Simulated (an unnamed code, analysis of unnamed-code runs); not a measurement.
## VInO4 (Cmcm), nudged elastic band: F_i hop between interstitial places (q = −1)

Wanted: path and barrier of a jump of F in VInO4 (Cmcm) at charge −1. The case: F_i hop between interstitial places, in a cell of 48 host atoms with 1 F put in.

Method: plane-wave PAW DFT, PBEsol; nudged elastic band between two relaxed defect structures at fixed charge in a uniform background, in the unnamed code.

## 1. The starting structure

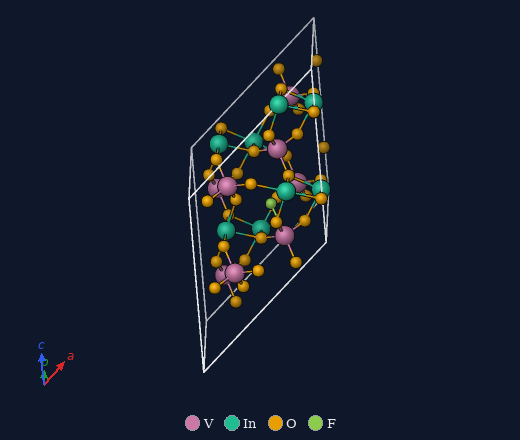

Start, viewed slightly off an axis; vanadium pink, indium teal, oxygen orange, fluorine green. Bonds to atoms that aren't drawn are left out. Some periodic images of atoms are drawn too.

The cell holds 49 atoms: 8 V, 8 In, 32 O and 1 F. Its edges and angles: a = 10.825 Å, b = 8.776 Å, c = 10.294 Å, α = 68.6°, β = 49.0°, γ = 62.3°. It derives from VInO4 (space group Cmcm). Nearest the centre at fractional (0.018, 0.742, 0.758): F49 at 1.04 Å, O22 at 1.91 Å, O28 at 2.05 Å, O48 at 2.55 Å, O34 at 2.55 Å, O33 at 2.60 Å, O46 at 2.60 Å, In14 at 2.84 Å. The cell carries charge −1.

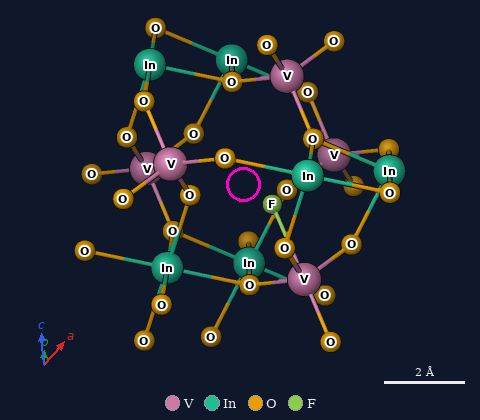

The atoms within 5 Å of the centre. A ring marks the middle of the ideal hop wherever no atom is near it.

The cell's shortest repeat is 8.8 Å.

## 2. Relaxation of the start point, charge −1

The ends come first: from an unrelaxed start the top is counted from too high an energy, and the barrier comes out too low. Small random displacements break the symmetry of the ideal sites, so that the defect can distort if it gains by it. The charge of −1 is set by the electron count, and a uniform background keeps the cell neutral.

qm1.start/input.yaml

```yaml
crystal:
  lattice:
    - [0.0, 8.54727281, 6.6422475]
    - [5.73624805, 0.0, 6.6422475]
    - [5.73624805, 8.54727281, 0.0]
  atoms:
    - { symbol: V, position: [0.30456279, 0.94543721, 0.05456279] }
    - { symbol: V, position: [0.30456279, 0.94543721, 0.55456279] }
    - { symbol: V, position: [0.80456279, 0.44543721, 0.05456279] }
    - { symbol: V, position: [0.80456279, 0.44543721, 0.55456279] }
    - { symbol: V, position: [0.19543721, 0.55456279, 0.44543721] }
    - { symbol: V, position: [0.19543721, 0.55456279, 0.94543721] }
    - { symbol: V, position: [0.69543721, 0.05456279, 0.44543721] }
    - { symbol: V, position: [0.69543721, 0.05456279, 0.94543721] }
    - { symbol: In, position: [0.25, 0.25, 0.25] }
    - { symbol: In, position: [0.25, 0.25, 0.75] }
    - { symbol: In, position: [0.75, 0.75, 0.25] }
    - { symbol: In, position: [0.75, 0.75, 0.75] }
    - { symbol: In, position: [0.0, 0.0, 0.0] }
    - { symbol: In, position: [0.0, 0.0, 0.5] }
    - { symbol: In, position: [0.5, 0.5, 0.0] }
    - { symbol: In, position: [0.5, 0.5, 0.5] }
    - { symbol: O, position: [0.14926904, 0.39654553, 0.10345447] }
    - { symbol: O, position: [0.14926904, 0.39654553, 0.60345447] }
    - { symbol: O, position: [0.64926904, 0.89654553, 0.10345447] }
    - { symbol: O, position: [0.64926904, 0.89654553, 0.60345447] }
    - { symbol: O, position: [0.14654553, 0.89926904, 0.10073096] }
    - { symbol: O, position: [0.14654553, 0.89926904, 0.60073096] }
    - { symbol: O, position: [0.64654553, 0.39926904, 0.10073096] }
    - { symbol: O, position: [0.64654553, 0.39926904, 0.60073096] }
    - { symbol: O, position: [0.35073096, 0.10345447, 0.39654553] }
    - { symbol: O, position: [0.35073096, 0.10345447, 0.89654553] }
    - { symbol: O, position: [0.85073096, 0.60345447, 0.39654553] }
    - { symbol: O, position: [0.85073096, 0.60345447, 0.89654553] }
    - { symbol: O, position: [0.35345447, 0.60073096, 0.39926904] }
    - { symbol: O, position: [0.35345447, 0.60073096, 0.89926904] }
    - { symbol: O, position: [0.85345447, 0.10073096, 0.39926904] }
    - { symbol: O, position: [0.85345447, 0.10073096, 0.89926904] }
    - { symbol: O, position: [0.00921676, 0.74078324, 0.01611997] }
    - { symbol: O, position: [0.00921676, 0.74078324, 0.51611997] }
    - { symbol: O, position: [0.50921676, 0.24078324, 0.01611997] }
    - { symbol: O, position: [0.50921676, 0.24078324, 0.51611997] }
    - { symbol: O, position: [0.49078324, 0.75921676, 0.48388003] }
    - { symbol: O, position: [0.49078324, 0.75921676, 0.98388003] }
    - { symbol: O, position: [0.99078324, 0.25921676, 0.48388003] }
    - { symbol: O, position: [0.99078324, 0.25921676, 0.98388003] }
    - { symbol: O, position: [0.23388003, 0.01611997, 0.24078324] }
    - { symbol: O, position: [0.23388003, 0.01611997, 0.74078324] }
    - { symbol: O, position: [0.73388003, 0.51611997, 0.24078324] }
    - { symbol: O, position: [0.73388003, 0.51611997, 0.74078324] }
    - { symbol: O, position: [0.26611997, 0.48388003, 0.25921676] }
    - { symbol: O, position: [0.26611997, 0.48388003, 0.75921676] }
    - { symbol: O, position: [0.76611997, 0.98388003, 0.25921676] }
    - { symbol: O, position: [0.76611997, 0.98388003, 0.75921676] }
    - { symbol: F, position: [0.108256, 0.651843, 0.666886] }
total_charge: -1
basis:
  ecutwfc: 420
  xc_grid: 2
hamiltonian:
  xc: pbesol
kpoints:
  mp_grid: { grid: [1, 1, 1] }
scf:
  occupations: { method: fixed }
  max_iter: 150
output:
  forces: true
relax:
  f_tol: 0.02
  max_steps: 70
  random_displacement: { amplitude: 0.03, seed: 9141 }
```

The run is started by

```console
$ dft run input.yaml --threads 4 --pin off --max-ram 7536MiB --backend cpu --events-out ev --progress --plain --runs-dir out
```

Numbers of over 12 decimals in the logs are rounded to 6 here.

The log of the run:

```text
[... repeated set-up lines and file paths are left out, and long positions are rounded to six places ...]
The last accepted step is kept in <dir> (removed where the run ends without a failure and the disk answers)
Engine: dft, aarch64-unknown-linux-gnu
Pseudopotentials: kind: paw
Pseudopotential: V, paw, valence charge 13, recommended cutoff 420 eV (normal), V.paw
Pseudopotential: In, paw, valence charge 13, recommended cutoff 420 eV (normal), In.paw
Pseudopotential: O, paw, valence charge 6, recommended cutoff 420 eV (normal), O.paw
Pseudopotential: F, paw, valence charge 7, recommended cutoff 420 eV (normal), F.paw
Functional definition: PBEsol
  exchange = pbesol_x
  correlation = pbesol_c
Crystal: 49 atoms, lattice volume = 651.329 Å³
Basis set: ecut = 420 eV, 12709 PW (Γ), exchange–correlation on 150×120×144 points (8 copies of the dense FFT grid, shifted against one another)
Bands: 253, of which v1, the nominal top of the filled ones, is band 204 counted from 1 (203 counted from 0)
Symmetry: 1 space group operations
k-points: 1
Non-local potential: V, projectors of the file, l = 0: 3, l = 1: 2, l = 2: 3, l = 3: 1
Non-local potential: In, projectors of the file, l = 0: 2, l = 1: 2, l = 2: 2, l = 3: 2
Non-local potential: O, projectors of the file, l = 0: 2, l = 1: 2, l = 2: 1
Non-local potential: F, projectors of the file, l = 0: 2, l = 1: 2, l = 2: 1
PAW form: soft (Blöchl's): semilocal exchange-correlation on the pseudo side does not see the compensation charge
PAW frozen core: V, regenerated for the run's functional, and the local potential with it (the file was generated under x = pbe(κ = 0.804, μ = 0.219515), c = pbe(β = 0.066725))
PAW frozen core: In, regenerated for the run's functional, and the local potential with it (the file was generated under x = pbe(κ = 0.804, μ = 0.219515), c = pbe(β = 0.066725))
PAW frozen core: O, regenerated for the run's functional, and the local potential with it (the file was generated under x = pbe(κ = 0.804, μ = 0.219515), c = pbe(β = 0.066725))
PAW frozen core: F, regenerated for the run's functional, and the local potential with it (the file was generated under x = pbe(κ = 0.804, μ = 0.219515), c = pbe(β = 0.066725))
PAW one-centre angular grid: V, 590 points (default); XC on 64 Gauss nodes
PAW one-centre angular grid: In, 590 points (default); XC on 64 Gauss nodes
PAW one-centre angular grid: O, 110 points (default); XC on 64 Gauss nodes
PAW one-centre angular grid: F, 110 points (default); XC on 64 Gauss nodes
Initial density: superposition of atomic densities (neutral atoms scaled as one to the charged cell's electrons: chi_scale 0, normalization atom), corrected by the library's trained network
Initial wavefunctions: pseudopotential atomic-orbital guess
Functional: x = pbesol(κ = 0.804, μ = 0.123457), c = pbesol(β = 0.046)
SCF iter   1: F=—  HF=-86040.818488 eV  |F-HF|=—  |Δ(HF+E_count)|=         —  Δρ=1.98e-2  dr2=2.52e0  ethr=1.77e-3  ⟨swp⟩=5.0  Hψ=723  notcnv=0  defer=44
preconditioner: auto → Resta (q_TF=auto, 2.524 Å⁻¹)  ε∞=5.9  [insulator: Δε(μ)=2.002 eV  Ē_g=12.196 eV  n_scr=190 (ndim 8)  ℏωp=27.0 eV  f_vac=0.116  ε∞_Penn≈5.9]
SCF iter   2: F=—  HF=-86040.171906 eV  |F-HF|=—  |Δ(HF+E_count)|=   6.47e-1  Δρ=8.21e-3  dr2=3.41e-1  ethr=6.17e-4  ⟨swp⟩=2.0  Hψ=452  notcnv=0  defer=41
SCF iter   3: F=—  HF=-86040.111179 eV  |F-HF|=—  |Δ(HF+E_count)|=   6.07e-2  Δρ=4.42e-3  dr2=2.21e-1  ethr=8.35e-5  ⟨swp⟩=2.0  Hψ=452  notcnv=0  defer=43
SCF iter   4: F=—  HF=-86040.082694 eV  |F-HF|=—  |Δ(HF+E_count)|=   2.85e-2  Δρ=2.77e-3  dr2=6.40e-2  ethr=5.42e-5  ⟨swp⟩=3.0  Hψ=315  notcnv=0  defer=47
SCF iter   5: F=—  HF=-86040.074504 eV  |F-HF|=—  |Δ(HF+E_count)|=   8.19e-3  Δρ=1.43e-3  dr2=1.60e-2  ethr=1.57e-5  ⟨swp⟩=2.0  Hψ=452  notcnv=0  defer=47
SCF iter   6: F=—  HF=-86040.072281 eV  |F-HF|=—  |Δ(HF+E_count)|=   2.22e-3  Δρ=6.60e-4  dr2=3.57e-3  ethr=3.93e-6  ⟨swp⟩=2.0  Hψ=398  notcnv=0  defer=47
SCF iter   7: F=—  HF=-86040.072835 eV  |F-HF|=—  |Δ(HF+E_count)|=   5.54e-4  Δρ=4.24e-4  dr2=1.32e-3  ethr=8.75e-7  ⟨swp⟩=2.0  Hψ=386  notcnv=0  defer=47
SCF iter   8: F=—  HF=-86040.072859 eV  |F-HF|=—  |Δ(HF+E_count)|=   2.45e-5  Δρ=1.55e-4  dr2=2.01e-4  ethr=3.24e-7  ⟨swp⟩=2.0  Hψ=303  notcnv=0  defer=47
SCF iter   9: F=—  HF=-86040.072918 eV  |F-HF|=—  |Δ(HF+E_count)|=   5.88e-5  Δρ=7.86e-5  dr2=5.42e-5  ethr=4.93e-8  ⟨swp⟩=2.0  Hψ=311  notcnv=0  defer=47
SCF iter  10: F=—  HF=-86040.072942 eV  |F-HF|=—  |Δ(HF+E_count)|=   2.36e-5  Δρ=5.29e-5  dr2=2.23e-5  ethr=1.33e-8  ⟨swp⟩=2.0  Hψ=384  notcnv=0  defer=47
SCF iter  11: F=—  HF=-86040.072945 eV  |F-HF|=—  |Δ(HF+E_count)|=   3.43e-6  Δρ=4.15e-5  dr2=1.29e-5  ethr=2.45e-9  ⟨swp⟩=4.0  Hψ=728  notcnv=0
SCF iter  12: F=-86040.072946 eV  HF=-86040.072946 eV  |F-HF|=5.10e-7  |Δ(HF+E_count)|=   9.23e-7  Δρ=2.04e-5  dr2=3.18e-6  ethr=2.45e-9  ⟨swp⟩=3.0  Hψ=655  notcnv=0
SCF 1 converged in 12 iterations: F = -86040.072946 eV  dr2 = 3.18e-6
  greatest PAW one-centre occupation: 1.000 electrons in one spin orbital (limit 2), on the V atom at site 7 (counted from 0), in its partial waves of l = 0
relax step   1: F+E_penalty+E_count = -86040.07294561 eV  Δ(F+E_penalty+E_count) = +0.000e0 eV  max|allowed force component| = 3.035e0 eV/Å  Δτ_max = 0.0000 Å  (12 SCF iters, dr2 threshold 1.00e-5 eV, accepted)
[... the SCF cycles and remarks between the steps are left out from here to the last step ...]
relax step   2: F+E_penalty+E_count = -86041.49045024 eV  Δ(F+E_penalty+E_count) = -1.418e0 eV  max|allowed force component| = 2.067e0 eV/Å  Δτ_max = 0.1949 Å  (8 SCF iters, dr2 threshold 1.00e-4 eV, accepted)
relax step   3: F+E_penalty+E_count = -86042.09579342 eV  Δ(F+E_penalty+E_count) = -6.053e-1 eV  max|allowed force component| = 6.157e-1 eV/Å  Δτ_max = 0.1998 Å  (8 SCF iters, dr2 threshold 1.00e-4 eV, accepted)
relax step   4: F+E_penalty+E_count = -86042.16832827 eV  Δ(F+E_penalty+E_count) = -7.253e-2 eV  max|allowed force component| = 3.660e-1 eV/Å  Δτ_max = 0.0753 Å  (7 SCF iters, dr2 threshold 3.37e-5 eV, accepted)
relax step   5: F+E_penalty+E_count = -86042.19424572 eV  Δ(F+E_penalty+E_count) = -2.592e-2 eV  max|allowed force component| = 1.417e-1 eV/Å  Δτ_max = 0.0501 Å  (8 SCF iters, dr2 threshold 1.19e-5 eV, accepted)
relax step   6: F+E_penalty+E_count = -86042.20034179 eV  Δ(F+E_penalty+E_count) = -6.096e-3 eV  max|allowed force component| = 5.725e-2 eV/Å  Δτ_max = 0.0288 Å  (8 SCF iters, dr2 threshold 3.01e-6 eV, accepted)
relax step   7: F+E_penalty+E_count = -86042.20361511 eV  Δ(F+E_penalty+E_count) = -3.273e-3 eV  max|allowed force component| = 4.000e-2 eV/Å  Δτ_max = 0.0468 Å  (9 SCF iters, dr2 threshold 4.91e-7 eV, accepted)
relax step   8: F+E_penalty+E_count = -86042.20526903 eV  Δ(F+E_penalty+E_count) = -1.654e-3 eV  max|allowed force component| = 5.967e-2 eV/Å  Δτ_max = 0.0331 Å  (9 SCF iters, accepted)
relax step   9: F+E_penalty+E_count = -86042.20616866 eV  Δ(F+E_penalty+E_count) = -8.996e-4 eV  max|allowed force component| = 4.891e-2 eV/Å  Δτ_max = 0.0265 Å  (7 SCF iters, dr2 threshold 1.74e-6 eV, accepted)
relax step  10: F+E_penalty+E_count = -86042.20734015 eV  Δ(F+E_penalty+E_count) = -1.171e-3 eV  max|allowed force component| = 3.566e-2 eV/Å  Δτ_max = 0.0392 Å  (8 SCF iters, dr2 threshold 1.61e-6 eV, accepted)
relax step  11: F+E_penalty+E_count = -86042.20823757 eV  Δ(F+E_penalty+E_count) = -8.974e-4 eV  max|allowed force component| = 2.215e-2 eV/Å  Δτ_max = 0.0526 Å  (9 SCF iters, dr2 threshold 6.76e-7 eV, accepted)
relax step  12: F+E_penalty+E_count = -86042.20866755 eV  Δ(F+E_penalty+E_count) = -4.300e-4 eV  max|allowed force component| = 1.924e-2 eV/Å  Δτ_max = 0.0270 Å  (9 SCF iters, accepted)
relax step  13: F+E_penalty+E_count = -86042.20881741 eV  Δ(F+E_penalty+E_count) = -1.499e-4 eV  max|allowed force component| = 1.187e-2 eV/Å  Δτ_max = 0.0070 Å  (8 SCF iters, accepted)
relax step  14: F+E_penalty+E_count = -86042.20886601 eV  Δ(F+E_penalty+E_count) = -4.860e-5 eV  max|allowed force component| = 5.352e-3 eV/Å  Δτ_max = 0.0018 Å  (7 SCF iters, accepted)
relax step  15: F+E_penalty+E_count = -86042.20888369 eV  Δ(F+E_penalty+E_count) = -1.768e-5 eV  max|allowed force component| = 3.288e-3 eV/Å  Δτ_max = 0.0029 Å  (7 SCF iters, accepted)
relax step  16: F+E_penalty+E_count = -86042.20890653 eV  Δ(F+E_penalty+E_count) = -2.285e-5 eV  max|allowed force component| = 4.154e-3 eV/Å  Δτ_max = 0.0039 Å  (7 SCF iters, accepted)
relax step  17: F+E_penalty+E_count = -86042.20896528 eV  Δ(F+E_penalty+E_count) = -5.874e-5 eV  max|allowed force component| = 8.684e-3 eV/Å  Δτ_max = 0.0111 Å  (9 SCF iters, accepted)
relax step  18: F+E_penalty+E_count = -86042.20918639 eV  Δ(F+E_penalty+E_count) = -2.211e-4 eV  max|allowed force component| = 2.556e-2 eV/Å  Δτ_max = 0.0420 Å  (10 SCF iters, accepted)
relax step  19: F+E_penalty+E_count = -86042.20900918 eV  Δ(F+E_penalty+E_count) = +1.772e-4 eV  max|allowed force component| = 5.315e-2 eV/Å  Δτ_max = 0.0715 Å  (10 SCF iters, dr2 threshold 6.53e-7 eV, rejected (line search))
relax step  20: F+E_penalty+E_count = -86042.21011356 eV  Δ(F+E_penalty+E_count) = -9.272e-4 eV  max|allowed force component| = 4.151e-2 eV/Å  Δτ_max = 0.0358 Å  (10 SCF iters, accepted)
relax step  21: F+E_penalty+E_count = -86042.21125932 eV  Δ(F+E_penalty+E_count) = -1.146e-3 eV  max|allowed force component| = 6.083e-2 eV/Å  Δτ_max = 0.0975 Å  (9 SCF iters, dr2 threshold 1.72e-6 eV, accepted)
relax step  22: F+E_penalty+E_count = -86042.21293180 eV  Δ(F+E_penalty+E_count) = -1.672e-3 eV  max|allowed force component| = 1.883e-2 eV/Å  Δτ_max = 0.0489 Å  (8 SCF iters, dr2 threshold 3.70e-6 eV, accepted)
iter 1 solved again at ethr=4.36e-10 eV; its pass at ethr=3.10e-3 eV (dr2=1.78e-6 eV) is discarded
SCF iter   1: F=—  HF=-86042.212922 eV  |F-HF|=—  |Δ(HF+E_count)|=         —  Δρ=1.61e-5  dr2=1.78e-6  ethr=4.36e-10  ⟨swp⟩=1.0  Hψ=552  notcnv=0  defer=41
SCF iter   2: F=—  HF=-86042.212932 eV  |F-HF|=—  |Δ(HF+E_count)|=   1.07e-5  Δρ=1.04e-5  dr2=8.78e-7  ethr=4.36e-10  ⟨swp⟩=2.0  Hψ=380  notcnv=0  defer=41
SCF iter   3: F=—  HF=-86042.212933 eV  |F-HF|=—  |Δ(HF+E_count)|=   8.17e-8  Δρ=7.05e-6  dr2=4.78e-7  ethr=2.15e-10  ⟨swp⟩=2.0  Hψ=311  notcnv=0  defer=41
SCF iter   4: F=—  HF=-86042.212933 eV  |F-HF|=—  |Δ(HF+E_count)|=   1.53e-7  Δρ=6.84e-6  dr2=3.75e-7  ethr=1.17e-10  ⟨swp⟩=2.0  Hψ=406  notcnv=0  defer=41
SCF iter   5: F=-86042.212933 eV  HF=-86042.212933 eV  |F-HF|=2.27e-9  |Δ(HF+E_count)|=   1.38e-8  Δρ=1.55e-6  dr2=1.55e-8  ethr=2.45e-11  ⟨swp⟩=2.0  Hψ=745  notcnv=0
SCF 23 converged in 5 iterations: F = -86042.212933 eV  dr2 = 1.55e-8
relax step  23: F+E_penalty+E_count = -86042.21293270 eV  Δ(F+E_penalty+E_count) = -9.001e-7 eV  max|allowed force component| = 1.894e-2 eV/Å  Δτ_max = 0.0000 Å  (5 SCF iters, accepted)
SCF converged after 5 iterations
Free energy (F): -86042.212933 eV
Harris-Foulkes:  -86042.212933 eV  (|F-HF|=2.27e-9)
Internal energy: -86042.212933 eV  (E = F + TS)
E sigma→0 (E₀):  -86042.212933 eV
Fermi energy:    5.806230 eV
--- Per-component energies (eV) ---
  E_band       = -3091.791468
  E_kinetic    = 10440.635260
  E_local      = -35298.327155  (includes V_loc(G=0)·N_el)
  E_nonlocal   = 4214.238082
  E_hartree    = 13992.007778
  E_xc         = -5127.458737
  E_vxc        = -5179.094409  (∫ρ·V_xc dr)
  E_paw        = -46462.634132  (= ΣΔE_a)
  E_vpaw       = -5253.337608  (= ΣTr[D̂ρ^β])
  E_aug_tail   = 0.081468  (compensation charges beyond the density's cutoff)
  E_ewald      = -27805.011806
  E_core_change = 4.256309  (= ΣΔE_core)
  E_smearing   = -0.000000  (= −TS)
  E_closure    = 0.000000  (closes the sum)
  E_deformation_potential = -14.642562  (in the stress; not in F)
  Σ components = -86042.212933   (vs F -86042.212933, Δ=0.00e0)
--- Forces (eV/Å), atoms counted from 1 ---
  atom   1  V      0.00615010    -0.01002000     0.00337441
  atom   2  V      0.00494832     0.00721959    -0.00308145
  [... 5 atoms left out ...]
  atom   8  V      0.00362769    -0.00235059    -0.00136011
  [... 3 atoms left out ...]
  atom  12  In     0.01136491     0.00281080     0.00454597
  [... 1 atom left out ...]
  atom  14  In     0.00313364     0.01059245    -0.01396503
  [... 7 atoms left out ...]
  atom  22  O      0.01383869     0.00492364     0.01540441
  [... 5 atoms left out ...]
  atom  28  O      0.00913152     0.00026065    -0.00747806
  [... 4 atoms left out ...]
  atom  33  O     -0.00733312     0.00840722    -0.00139119
  atom  34  O     -0.00412377     0.01766687     0.00122530
  [... 11 atoms left out ...]
  atom  46  O     -0.00604587    -0.00195000     0.00124351
  [... 1 atom left out ...]
  atom  48  O     -0.00660570    -0.00019051     0.00087206
  atom  49  F      0.00357659    -0.01203527    -0.00385746
  max |Σ_I F_I| component: 7.27e-5 eV/Å
--- Relaxed structure (23 steps of the walk, 22 accepted, 0 SCFs on fresh bases) ---
  F+E_penalty+E_count = -86042.21293270 eV   max|allowed force component| = 1.894e-2 eV/Å
  atoms:
    - { symbol: V, position: [0.310953, 0.949605, 0.046367] }
    - { symbol: V, position: [0.311108, 0.950368, 0.549364] }
    [... 5 atoms left out ...]
    - { symbol: V, position: [0.699824, 0.054364, 0.940717] }
    [... 3 atoms left out ...]
    - { symbol: In, position: [0.776582, 0.742526, 0.734190] }
    [... 1 atom left out ...]
    - { symbol: In, position: [0.006918, -0.006661, 0.487029] }
    [... 7 atoms left out ...]
    - { symbol: O, position: [0.153286, 0.919222, 0.583553] }
    [... 5 atoms left out ...]
    - { symbol: O, position: [0.799752, 0.600917, 0.939054] }
    [... 4 atoms left out ...]
    - { symbol: O, position: [0.010636, 0.737902, 0.018612] }
    - { symbol: O, position: [0.009597, 0.754814, 0.462041] }
    [... 11 atoms left out ...]
    - { symbol: O, position: [0.269758, 0.477711, 0.765531] }
    [... 1 atom left out ...]
    - { symbol: O, position: [0.772629, 0.984385, 0.752917] }
    - { symbol: F, position: [0.045873, 0.670219, 0.679858] }
```

The job ended after 74 s (4 threads of Arm Neoverse V2, shared host; peak memory 0.88 GiB).

Step by step (22 of 23):

| step | energy less that of the first step (eV) | largest force component (eV/Å) |
| --- | --- | --- |
| 1 | 0.0000 | 3.0345 |
| 2 | -1.4175 | 2.0666 |
| 3 | -2.0228 | 0.6157 |
| 4 | -2.0954 | 0.3660 |
| 5 | -2.1213 | 0.1417 |
| 6 | -2.1274 | 0.0573 |
| 7 | -2.1307 | 0.0400 |
| 8 | -2.1323 | 0.0597 |
| 9 | -2.1332 | 0.0489 |
| 10 | -2.1344 | 0.0357 |
| 11 | -2.1353 | 0.0222 |
| 13 | -2.1359 | 0.0119 |
| 14 | -2.1359 | 0.0054 |
| 15 | -2.1359 | 0.0033 |
| 16 | -2.1360 | 0.0042 |
| 17 | -2.1360 | 0.0087 |
| 18 | -2.1362 | 0.0256 |
| 19 | -2.1361 | 0.0532 |
| 20 | -2.1372 | 0.0415 |
| 21 | -2.1383 | 0.0608 |
| 22 | -2.1400 | 0.0188 |
| 23 | -2.1400 | 0.0189 |

Relaxation step 19 was tried and not accepted.

The atoms that moved most (Å, from the sites as typed, ahead of the random displacement, the mean shift of all atoms taken out):

| atom | dx | dy | dz | length |
| --- | --- | --- | --- | --- |
| F49 | 0.177 | -0.419 | -0.289 | 0.539 |
| O34 | -0.232 | -0.456 | 0.100 | 0.521 |
| O28 | 0.227 | -0.069 | -0.352 | 0.424 |
| O23 | 0.003 | 0.118 | -0.238 | 0.266 |
| In12 | -0.136 | 0.095 | 0.131 | 0.211 |
| V3 | 0.052 | 0.060 | -0.192 | 0.207 |
| O22 | 0.013 | -0.086 | 0.181 | 0.201 |
| O18 | -0.135 | -0.061 | -0.057 | 0.159 |

Neighbours of F49 at the end:

| atom | distance (Å) |
| --- | --- |
| V5 | 2.010 |
| O34 | 2.325 |
| O28 | 2.364 |
| In12 | 2.370 |
| O18 | 2.455 |
| O22 | 2.526 |
| O29 | 2.577 |
| O46 | 2.724 |

Read from the output:

| Item | Value |
| --- | --- |
| free energy | -86042.2129 eV |
| r.m.s. move of the farther half of the atoms | 0.08506 Å |
| largest move from the ideal geometry of this structure, a common shift of the far atoms taken out | 0.5645 Å |

The relaxation gained 2.140 eV and ended with a largest force component of 0.019 eV/Å.

(Part 1 of 3 ends here.)

[Logs are printed without paths, hosts, clocks, repeated set-up lines and the standing remarks that a program may print on its own settings, such as how far it seeks lower states.]

[Hosts, paths, dates, database ids (printed as entryN), source tags and the programs' standing remarks are cut or masked in the printed files.]
